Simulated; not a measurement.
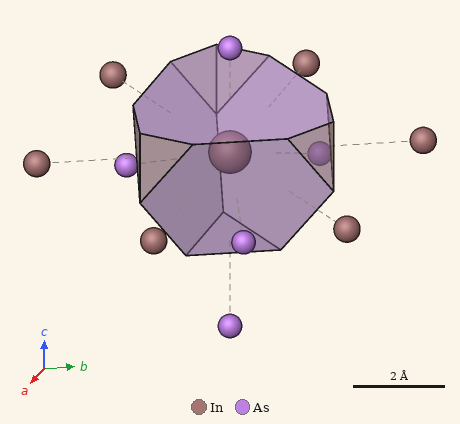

Voronoi cell (the region closer to this atom than to any other), computed from the atomic positions without radii. Central atom: In (2b) in InAs; faces take the colour of the neighbour behind them. Source: the end point of a relaxation in a fixed cell with DFT PBE, scalar-relativistic, plane waves, PAW.

InAs, space group P6_3mc (No. 186), a = 4.311 Å, b = 4.311 Å, c = 7.089 Å, α = 90.00°, β = 90.00°, γ = 120.00°

| site | Wyckoff | x | y | z |
| --- | --- | --- | --- | --- |
| In | 2b | 0.6667 | 0.3333 | 0.5006 |
| As | 2b | 0.6667 | 0.3333 | 0.8749 |

Question: Give the Voronoi index ⟨n3,n4,n5,n6,…⟩ (numbers of faces with 3, 4, 5, 6 … edges).

Answer: 11 faces, index ⟨7,0,0,3,0,0,1⟩.

Question: What is the volume of this Voronoi cell?

Answer: 28.5 Å³, equal to the mean volume per atom.

Question: Tabulate the neighbours by distance and solid angle.

Answer:
```csv
neighbour,faces,distance (Å),solid angle (% of sphere)
As,4,2.64,89.4
In,6,4.31,7.7
As,1,4.44,2.8
```

Cost: the PBE relaxation behind this (4 atoms in its input) needed 25 s (wall time) on one thread of Intel Xeon Platinum 8488C (Sapphire Rapids). The command was `dft run input.yaml --threads 1 --pin off --max-ram 2560MiB --backend cpu --events-out ev --progress --plain --runs-dir out`. The host was shared, and the program was a development build.
